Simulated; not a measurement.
**MnAu: parallel and opposed starts**

A self-consistent run ends on one state, which hangs on the start. Several orders of MnAu are therefore started and their energies compared.

Main program and level: unnamed code; PBEsol; plane-wave spin-polarised DFT, collinear, PAW, self-consistent single point; PAW set soft_1.

### Step 1. Starting point

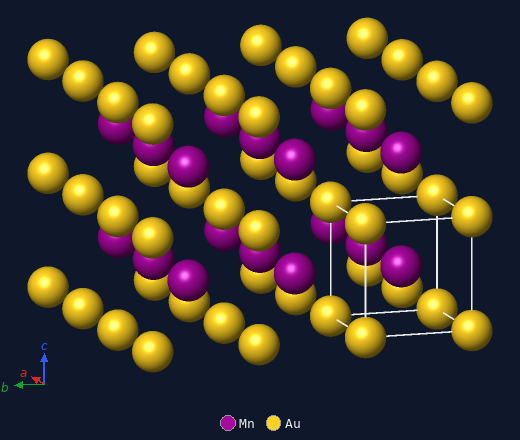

Start, viewed from a free direction; manganese purple, gold yellow. 3×3×2 cells are drawn. Some periodic images of atoms are drawn too.

### Step 2. Order 1, typed as ferro +

A self-consistent run from these starting moments shows which magnetic state they lead to.

All moments start parallel, the simplest order.

File input.yaml:

```yaml
crystal:
  lattice:
    - [3.188725, 0.0, 0.0]
    - [0.0, 3.188725, 0.0]
    - [0.0, 0.0, 3.309863]
  atoms:
    - { symbol: Mn, position: [0.5, 0.5, 0.5], spin: 3.5 }
    - { symbol: Au, position: [0.0, 0.0, 0.0] }
magnetization:
  spin_polarized: true
kpoints:
  mp_grid: { grid: [12, 12, 12] }
hamiltonian:
  xc: pbesol
  pseudopotentials: { kind: paw, paw: { folder: soft_1 }, xc_functional: pbe }
scf:
  occupations: { method: fermi_dirac, width: 0.1 }
  lower_state_search: "off"
checkpoint:
  write: ground.run
  compress: false
  write_wavefunctions: false
  write_every: 100000
```

On the command line:

```bash
> dft run input.yaml --threads 4 --pin off --max-ram 8192MiB --backend cpu --events-out ev --progress --plain --runs-dir out
```

Numbers of over 12 decimals in the logs are rounded to 6 here.

The log of the run:

```text
Engine: dft, x86_64-unknown-linux-gnu
Pseudopotentials: kind: paw
Pseudopotential: Mn, paw, valence charge 15, recommended cutoff 420 eV (normal), soft_1/Mn.paw
Pseudopotential: Au, paw, valence charge 19, recommended cutoff 420 eV (normal), soft_1/Au.paw
Functional definition: PBEsol
  exchange = pbesol_x
  correlation = pbesol_c
Crystal: 2 atoms, lattice volume = 33.655 Å³
Basis set: ecut = 420 eV, 675 PW (Γ)
Bands: 23, of which v1, the nominal top of the filled ones, is band 17 counted from 1 (16 counted from 0)
Symmetry: 16 space group operations
Space group: P4/mmm (ITA 123), of the structure as read, at distance tolerance 3.2e-5 Å
Magnetic group: BNS 123.339 (UNI 999), of the structure as read, at distance tolerance 3.2e-5 Å
k-points: 196 of 1728
Non-local potential: Mn, projectors of the file, l = 0: 3, l = 1: 2, l = 2: 3, l = 3: 1
Non-local potential: Au, projectors of the file, l = 0: 3, l = 1: 2, l = 2: 2, l = 3: 1
PAW form: soft (Blöchl's): semilocal exchange-correlation on the pseudo side does not see the compensation charge
PAW frozen core: Mn, regenerated for the run's functional, and the local potential with it (the file was generated under x = pbe(κ = 0.804, μ = 0.219515), c = pbe(β = 0.066725))
PAW frozen core: Au, regenerated for the run's functional, and the local potential with it (the file was generated under x = pbe(κ = 0.804, μ = 0.219515), c = pbe(β = 0.066725))
PAW one-centre angular grid: Mn, 590 points (default); XC on 64 Gauss nodes
PAW one-centre angular grid: Au, 590 points (default); XC on 64 Gauss nodes
Initial density: superposition of atomic densities (chi_scale 0.1, normalization cell, long waves kept (reshape's long-wave potential 0.00 eV rms))
Starting moments: Σ|m| = 3.5 μB on 1 of 2 sites
Initial wavefunctions: pseudopotential atomic-orbital guess
Functional: x = pbesol(κ = 0.804, μ = 0.123457), c = pbesol(β = 0.046)
SCF iter   1: F=—  HF=-16898.096734 eV  |F-HF|=—  |Δ(HF+E_count)|=         —  Δρ=5.52e-1 (↑2.55e-1 ↓5.52e-1)  dr2=2.85e2  dr2_m=1.04e1  M=0.436 μB ∫|m|=0.456 μB  β_m=0.30  ethr=3.10e-3  ⟨swp⟩=4.4  Hψ=32645  notcnv=0
preconditioner: auto → none  [metal: Δε(μ)=0.003 eV  Ē_g=8.778 eV  σ=0.100 eV  W_gap=0.01  n_scr=6 (ndim 8)  ℏωp=27.2 eV  f_vac=0.000  D(μ)=2.92/eV (n_scr^D=32)  sad-step TF]
SCF iter   2: F=—  HF=-16881.572427 eV  |F-HF|=—  |Δ(HF+E_count)|=    1.65e1  Δρ=1.85e-1 (↑1.85e-1 ↓1.21e-1)  dr2=2.30e1  dr2_m=3.41e-1  M=3.198 μB ∫|m|=3.261 μB  β_m=0.30  ethr=3.10e-3  ⟨swp⟩=4.0  Hψ=26217  notcnv=0  defer=33
SCF iter   3: F=—  HF=-16877.405552 eV  |F-HF|=—  |Δ(HF+E_count)|=    4.17e0  Δρ=7.70e-2 (↑3.12e-2 ↓7.70e-2)  dr2=2.16e0  dr2_m=4.23e-1  M=3.872 μB ∫|m|=3.949 μB  β_m=0.30  ethr=3.10e-3  ⟨swp⟩=3.1  Hψ=22759  notcnv=0  defer=33
SCF iter   4: F=—  HF=-16877.166972 eV  |F-HF|=—  |Δ(HF+E_count)|=   2.39e-1  Δρ=4.96e-2 (↑2.71e-2 ↓4.96e-2)  dr2=3.61e-1  dr2_m=3.92e-1  M=3.952 μB ∫|m|=4.038 μB  β_m=0.30  ethr=3.10e-3  ⟨swp⟩=2.3  Hψ=16707  notcnv=0  defer=28
SCF iter   5: F=—  HF=-16877.246063 eV  |F-HF|=—  |Δ(HF+E_count)|=   7.91e-2  Δρ=3.32e-2 (↑2.71e-2 ↓3.32e-2)  dr2=1.71e-2  dr2_m=2.78e-1  M=3.998 μB ∫|m|=4.091 μB  β_m=0.30  ethr=1.06e-3  ⟨swp⟩=2.4  Hψ=15410  notcnv=0  defer=26
SCF iter   6: F=—  HF=-16877.304438 eV  |F-HF|=—  |Δ(HF+E_count)|=   5.84e-2  Δρ=2.68e-2 (↑2.15e-2 ↓2.68e-2)  dr2=1.74e-2  dr2_m=1.79e-1  M=4.039 μB ∫|m|=4.138 μB  β_m=0.30  ethr=5.04e-5  ⟨swp⟩=2.0  Hψ=14820  notcnv=0  defer=29
Mixer restart at iter 6: flushing history
spin-set hold released at iteration 6 (the charge has settled, or the pull on large starting moments outlasts its swing): the magnetisation degrees of freedom join the quasi-Newton model from the next iteration; the mixer history was flushed
SCF iter   7: F=—  HF=-16877.331350 eV  |F-HF|=—  |Δ(HF+E_count)|=   2.69e-2  Δρ=2.01e-2 (↑2.01e-2 ↓1.81e-2)  dr2=2.37e-3  dr2_m=1.12e-1  M=4.059 μB ∫|m|=4.164 μB  β_m=0.65  ethr=5.04e-5  ⟨swp⟩=2.3  Hψ=13336  notcnv=0  defer=29
SCF iter   8: F=—  HF=-16877.547051 eV  |F-HF|=—  |Δ(HF+E_count)|=   2.16e-1  Δρ=2.66e-2 (↑2.61e-2 ↓2.66e-2)  dr2=1.04e0  dr2_m=1.85e-3  M=4.130 μB ∫|m|=4.249 μB  β_m=0.33  ethr=6.96e-6  ⟨swp⟩=3.5  Hψ=25089  notcnv=0  defer=30  recentre
SCF iter   9: F=—  HF=-16877.367438 eV  |F-HF|=—  |Δ(HF+E_count)|=   1.80e-1  Δρ=6.11e-3 (↑4.78e-3 ↓6.11e-3)  dr2=1.18e-3  dr2_m=9.10e-3  M=4.130 μB ∫|m|=4.250 μB  β_m=0.48  ethr=6.96e-6  ⟨swp⟩=2.7  Hψ=22291  notcnv=0  defer=31
SCF iter  10: F=—  HF=-16877.369567 eV  |F-HF|=—  |Δ(HF+E_count)|=   2.13e-3  Δρ=7.83e-4 (↑3.99e-4 ↓7.83e-4)  dr2=2.86e-4  dr2_m=6.43e-5  M=4.152 μB ∫|m|=4.278 μB  β_m=0.64  ethr=3.47e-6  ⟨swp⟩=2.0  Hψ=14537  notcnv=0  defer=31
SCF iter  11: F=—  HF=-16877.369734 eV  |F-HF|=—  |Δ(HF+E_count)|=   1.68e-4  Δρ=5.19e-4 (↑5.19e-4 ↓2.09e-4)  dr2=4.08e-5  dr2_m=3.60e-5  M=4.150 μB ∫|m|=4.275 μB  β_m=0.62  ethr=8.40e-7  ⟨swp⟩=2.0  Hψ=12425  notcnv=0  defer=31
SCF iter  12: F=—  HF=-16877.369731 eV  |F-HF|=—  |Δ(HF+E_count)|=   3.70e-6  Δρ=1.98e-4 (↑1.98e-4 ↓1.66e-4)  dr2=1.36e-6  dr2_m=9.89e-6  M=4.151 μB ∫|m|=4.276 μB  β_m=0.73  ethr=1.20e-7  ⟨swp⟩=2.1  Hψ=13014  notcnv=0  defer=31
SCF iter  13: F=—  HF=-16877.369733 eV  |F-HF|=—  |Δ(HF+E_count)|=   2.11e-6  Δρ=6.39e-5 (↑2.42e-5 ↓6.39e-5)  dr2=4.86e-7  dr2_m=5.86e-7  M=4.152 μB ∫|m|=4.277 μB  β_m=0.71  ethr=4.00e-9  ⟨swp⟩=2.4  Hψ=14236  notcnv=0  defer=31
SCF iter  14: F=-16877.369733 eV  HF=-16877.369733 eV  |F-HF|=4.55e-10  |Δ(HF+E_count)|=   7.64e-8  Δρ=3.87e-6 (↑1.67e-6 ↓3.87e-6)  dr2=2.40e-9  dr2_m=1.98e-9  M=4.152 μB ∫|m|=4.277 μB  ethr=2.94e-10  ⟨swp⟩=1.9  Hψ=23742  notcnv=0
SCF 1 converged in 14 iterations: F = -16877.369733 eV  dr2 = 2.40e-9
  greatest PAW one-centre occupation: 1.001 electrons in one spin orbital (limit 2), on the Au atom at site 1 (counted from 0), in its partial waves of l = 0
SCF converged after 14 iterations
Magnetization: 4.1517 μB (19.0759 up, 14.9241 down)
Absolute magnetization: 4.2784 μB (∫|ρ↑−ρ↓|, with the PAW one-centre terms)
Spin contamination: 0.1211 ħ² per cell (⟨S²⟩ above its minimum at these occupations)
Per-site moments (μB) at R_I (Å): [(3.951604, 1.153731), (0.094385, 1.153731)]
Free energy (F): -16877.369733 eV
Harris-Foulkes:  -16877.369733 eV  (|F-HF|=4.55e-10)
Internal energy: -16877.329843 eV  (E = F + TS)
E sigma→0 (E₀):  -16877.349788 eV
Entropy (-TS):   -0.039890 eV (-19.945 meV/atom)
Fermi energy:    16.776004 eV
--- Per-component energies (eV) ---
  E_band       = -501.646958
  E_kinetic    = 889.434690
  E_local      = -3980.833860  (includes V_loc(G=0)·N_el)
  E_nonlocal   = 564.895457
  E_hartree    = 1585.930854
  E_xc         = -320.290293
  E_vxc        = -397.264446  (∫ρ·V_xc dr)
  E_paw        = -10890.001900  (= ΣΔE_a)
  E_vpaw       = -749.738908  (= ΣTr[D̂ρ^β])
  E_aug_tail   = 0.001720  (compensation charges beyond the density's cutoff)
  E_ewald      = -4726.945689
  E_core_change = 0.479178  (= ΣΔE_core)
  E_smearing   = -0.039890  (= −TS)
  E_closure    = 0.000000  (closes the sum)
  Σ components = -16877.369733   (vs F -16877.369733, Δ=0.00e0)
```

The job ended after 12 s (4 threads of AMD EPYC 7571, shared host; peak memory 0.64 GiB; 45 s of CPU time).

Site moment by atom:

```tsv
atom	site moment (μB)
Mn1	3.95
Au2	0.09
```

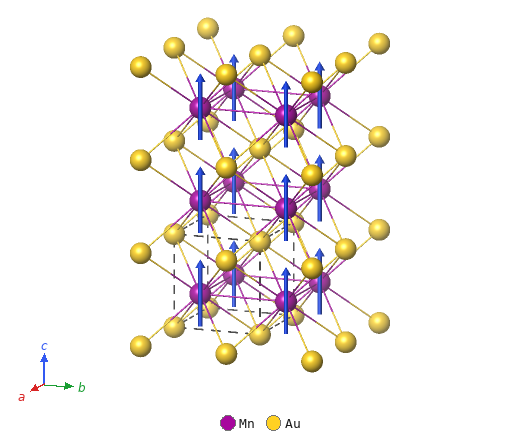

Site moment as arrows, the longest 3.95 μB. Up and down stand for the sign. Arrows give size and sign along the axis of quantisation, drawn up and down the page. 2×2×3 cells are drawn. Some periodic images of atoms are drawn too.

The run ends ferromagnetic, with moments up to 3.95 μB.

### Step 3. Order 2, typed as antiferro q=(1/2,1/2,1/2) +−

Wavevectors q are in fractions of the reciprocal vectors of the first cell as typed.

Opposed moments come next; the k mesh has the same density, so that energies compare.

This order needs a doubled cell of 4 atoms.

input.yaml, the sections that differ from step 2:

```yaml
crystal:
  lattice:
    - [6.37745, 0.0, 0.0]
    - [3.188725, 3.188725, 0.0]
    - [3.188725, 0.0, 3.309863]
  atoms:
    - { symbol: Mn, position: [0.75, 0.5, 0.5], spin: 3.5 }
    - { symbol: Mn, position: [0.25, 0.5, 0.5], spin: -3.5 }
    - { symbol: Au, position: [0.0, 0.0, 0.0] }
    - { symbol: Au, position: [0.5, 0.0, 0.0] }
kpoints:
  mp_grid: { grid: [6, 12, 12] }
# magnetization, hamiltonian, scf, checkpoint: as in step 2
```

The log of the run:

```text
[...]
Crystal: 4 atoms, lattice volume = 67.309 Å³
Basis set: ecut = 420 eV, 1331 PW (Γ)
Bands: 45, of which v1, the nominal top of the filled ones, is band 34 counted from 1 (33 counted from 0)
Symmetry: 16 space group operations
[...]
k-points: 100 of 864
[...]
Starting moments: Σ|m| = 7 μB on 2 of 4 sites
Starting magnetic order: antiferromagnet; a translation exchanges its spin sublattices: spin-degenerate at every k-point
[...]
the translation (0.5, 0, 0) carries every atom to within crystal.symmetry.tolerance of an atom of its element with the starting moment reversed, but both spin channels are solved: the dense FFT box has an odd point count along it
SCF iter   1: F=—  HF=-33796.252192 eV  |F-HF|=—  |Δ(HF+E_count)|=         —  Δρ=4.28e-1 (↑4.28e-1 ↓4.28e-1)  dr2=5.68e2  dr2_m=2.05e1  M=-0.000 μB ∫|m|=0.890 μB  β_m=0.30  ethr=3.10e-3  ⟨swp⟩=5.2  Hψ=28987  notcnv=0  defer=126
[...]
spin=Collinear: Kerker preconditioning applied to the charge; magnetization (m = ρ↑ − ρ↓) channel mixes plain (no charge-response kernel on spin).
SCF iter   2: F=—  HF=-33763.673916 eV  |F-HF|=—  |Δ(HF+E_count)|=    3.26e1  Δρ=1.60e-1 (↑1.60e-1 ↓1.60e-1)  dr2=4.75e1  dr2_m=8.63e-1  M=0.000 μB ∫|m|=6.389 μB  β_m=0.30  ethr=3.10e-3  ⟨swp⟩=4.1  Hψ=24808  notcnv=0  defer=340
[...]
SCF iter  12: F=-33754.938396 eV  HF=-33754.938396 eV  |F-HF|=2.89e-8  |Δ(HF+E_count)|=   2.19e-8  Δρ=4.23e-6 (↑4.21e-6 ↓4.23e-6)  dr2=4.63e-8  dr2_m=5.16e-10  M=0.000 μB ∫|m|=8.364 μB  ethr=1.47e-10  ⟨swp⟩=9.0  Hψ=30183  notcnv=0
SCF 1 converged in 12 iterations: F = -33754.938396 eV  dr2 = 4.63e-8
[...]
SCF converged after 12 iterations
Magnetization: 0.0000 μB (34.0000 up, 34.0000 down)
Absolute magnetization: 8.3890 μB (∫|ρ↑−ρ↓|, with the PAW one-centre terms)
[...]
Per-site moments (μB) at R_I (Å): [(3.943255, 1.153731), (-3.943254, 1.153731), (-7.619055032990548e-9, 1.153731), (-7.619054481572923e-9, 1.153731)]
Free energy (F): -33754.938396 eV
[...]
Internal energy: -33754.865751 eV  (E = F + TS)
E sigma→0 (E₀):  -33754.902074 eV
Entropy (-TS):   -0.072645 eV (-18.161 meV/atom)
Fermi energy:    16.716089 eV
[...]
```

It took 22 s on 4 threads; peak memory 0.85 GiB.

Site moment by atom:

```tsv
atom	site moment (μB)
Mn1	3.94
Mn2	-3.94
Au3	0.00
Au4	0.00
```

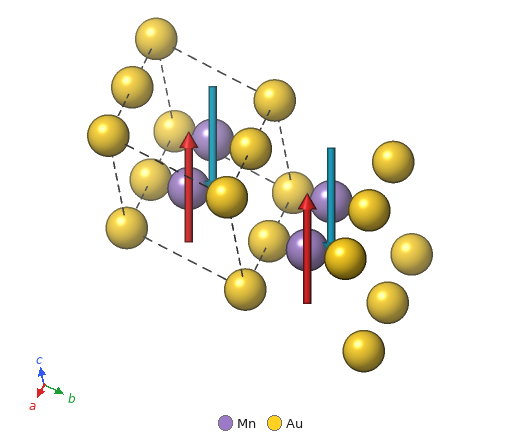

Site moment as arrows, the longest 3.94 μB. Up and down stand for the sign. Arrows give size and sign along the axis of quantisation, drawn up and down the page. The two directions have two colours. 1×2×1 cells are drawn. Some periodic images of atoms are drawn too.

The run ends antiferromagnetic, with moments up to 3.94 μB, 49.7 meV an atom below the first run in free energy.

### Step 4. Run 3 (antiferro q=(0,0,1/2) +−)

The density is converged from the given moments; the state reached depends on that start.

This order needs a doubled cell of 4 atoms.

This run holds the same structure in another cell (a 6.377 → 3.189 Å, b 4.510 → 3.189 Å, c 4.596 → 6.620 Å, α 60.6 → 90.0°, β 46.1 → 90.0°, γ 45.0 → 90.0°).

input.yaml, the sections that differ from step 3:

```yaml
crystal:
  lattice:
    - [3.188725, 0.0, 0.0]
    - [0.0, 3.188725, 0.0]
    - [0.0, 0.0, 6.619726]
  atoms:
    - { symbol: Mn, position: [0.5, 0.5, 0.25], spin: 3.5 }
    - { symbol: Mn, position: [0.5, 0.5, 0.75], spin: -3.5 }
    - { symbol: Au, position: [0.0, 0.0, 0.0] }
    - { symbol: Au, position: [0.0, 0.0, 0.5] }
kpoints:
  mp_grid: { grid: [12, 12, 6] }
# magnetization, hamiltonian, scf, checkpoint: as in step 3
```

The log of the run:

```text
[...]
Crystal: 4 atoms, lattice volume = 67.309 Å³
Basis set: ecut = 420 eV, 1343 PW (Γ)
Bands: 45, of which v1, the nominal top of the filled ones, is band 34 counted from 1 (33 counted from 0)
Symmetry: 16 space group operations
[...]
k-points: 112 of 864
[...]
Starting moments: Σ|m| = 7 μB on 2 of 4 sites
[...]
Absolute magnetization: 8.4888 μB (∫|ρ↑−ρ↓|, with the PAW one-centre terms)
[...]
Per-site moments (μB) at R_I (Å): [(3.949120, 1.153731), (-3.949120, 1.153731), (-1.788908740359409e-8, 1.153731), (-1.788908776857214e-8, 1.153731)]
Free energy (F): -33754.912624 eV
[...]
Internal energy: -33754.845869 eV  (E = F + TS)
E sigma→0 (E₀):  -33754.879246 eV
Entropy (-TS):   -0.066754 eV (-16.689 meV/atom)
Fermi energy:    16.739843 eV
[...]
[key lines of the parts left out:]
SCF converged after 14 iterations
Magnetization: -0.0000 μB (34.0000 up, 34.0000 down)
```

Run time: 29 s. Hardware: 4 threads; peak memory 0.86 GiB; 1.9 min of CPU time.

Site moment by atom:

```tsv
atom	site moment (μB)
Mn1	3.95
Mn2	-3.95
Au3	0.00
Au4	0.00
```

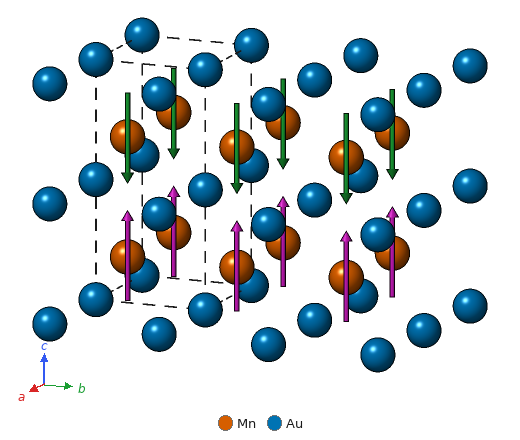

Site moment as arrows, the longest 3.95 μB. Up and down stand for the sign. Arrows give size and sign along the axis of quantisation, drawn up and down the page. The two directions have two colours. 2×3×1 cells are drawn. Some periodic images of atoms are drawn too.

The run ends antiferromagnetic, with moments up to 3.95 μB, 43.3 meV an atom below the first run in free energy.

(Part 1 of 2 ends here.)

[Logs and program files are shortened in this print: banners, set-up blocks, solver, clock and traceback lines can be left out without a mark of their own.]

[Logs are printed without paths, hosts, clocks, repeated set-up lines and the standing remarks that a program may print on its own settings, such as how far it seeks lower states.]

[Hosts, paths, dates, database ids (printed as entryN), source tags and the programs' standing remarks are cut or masked in the printed files.]

[Where a cell is said to come from a database of computed structures, the database is the Materials Project.]
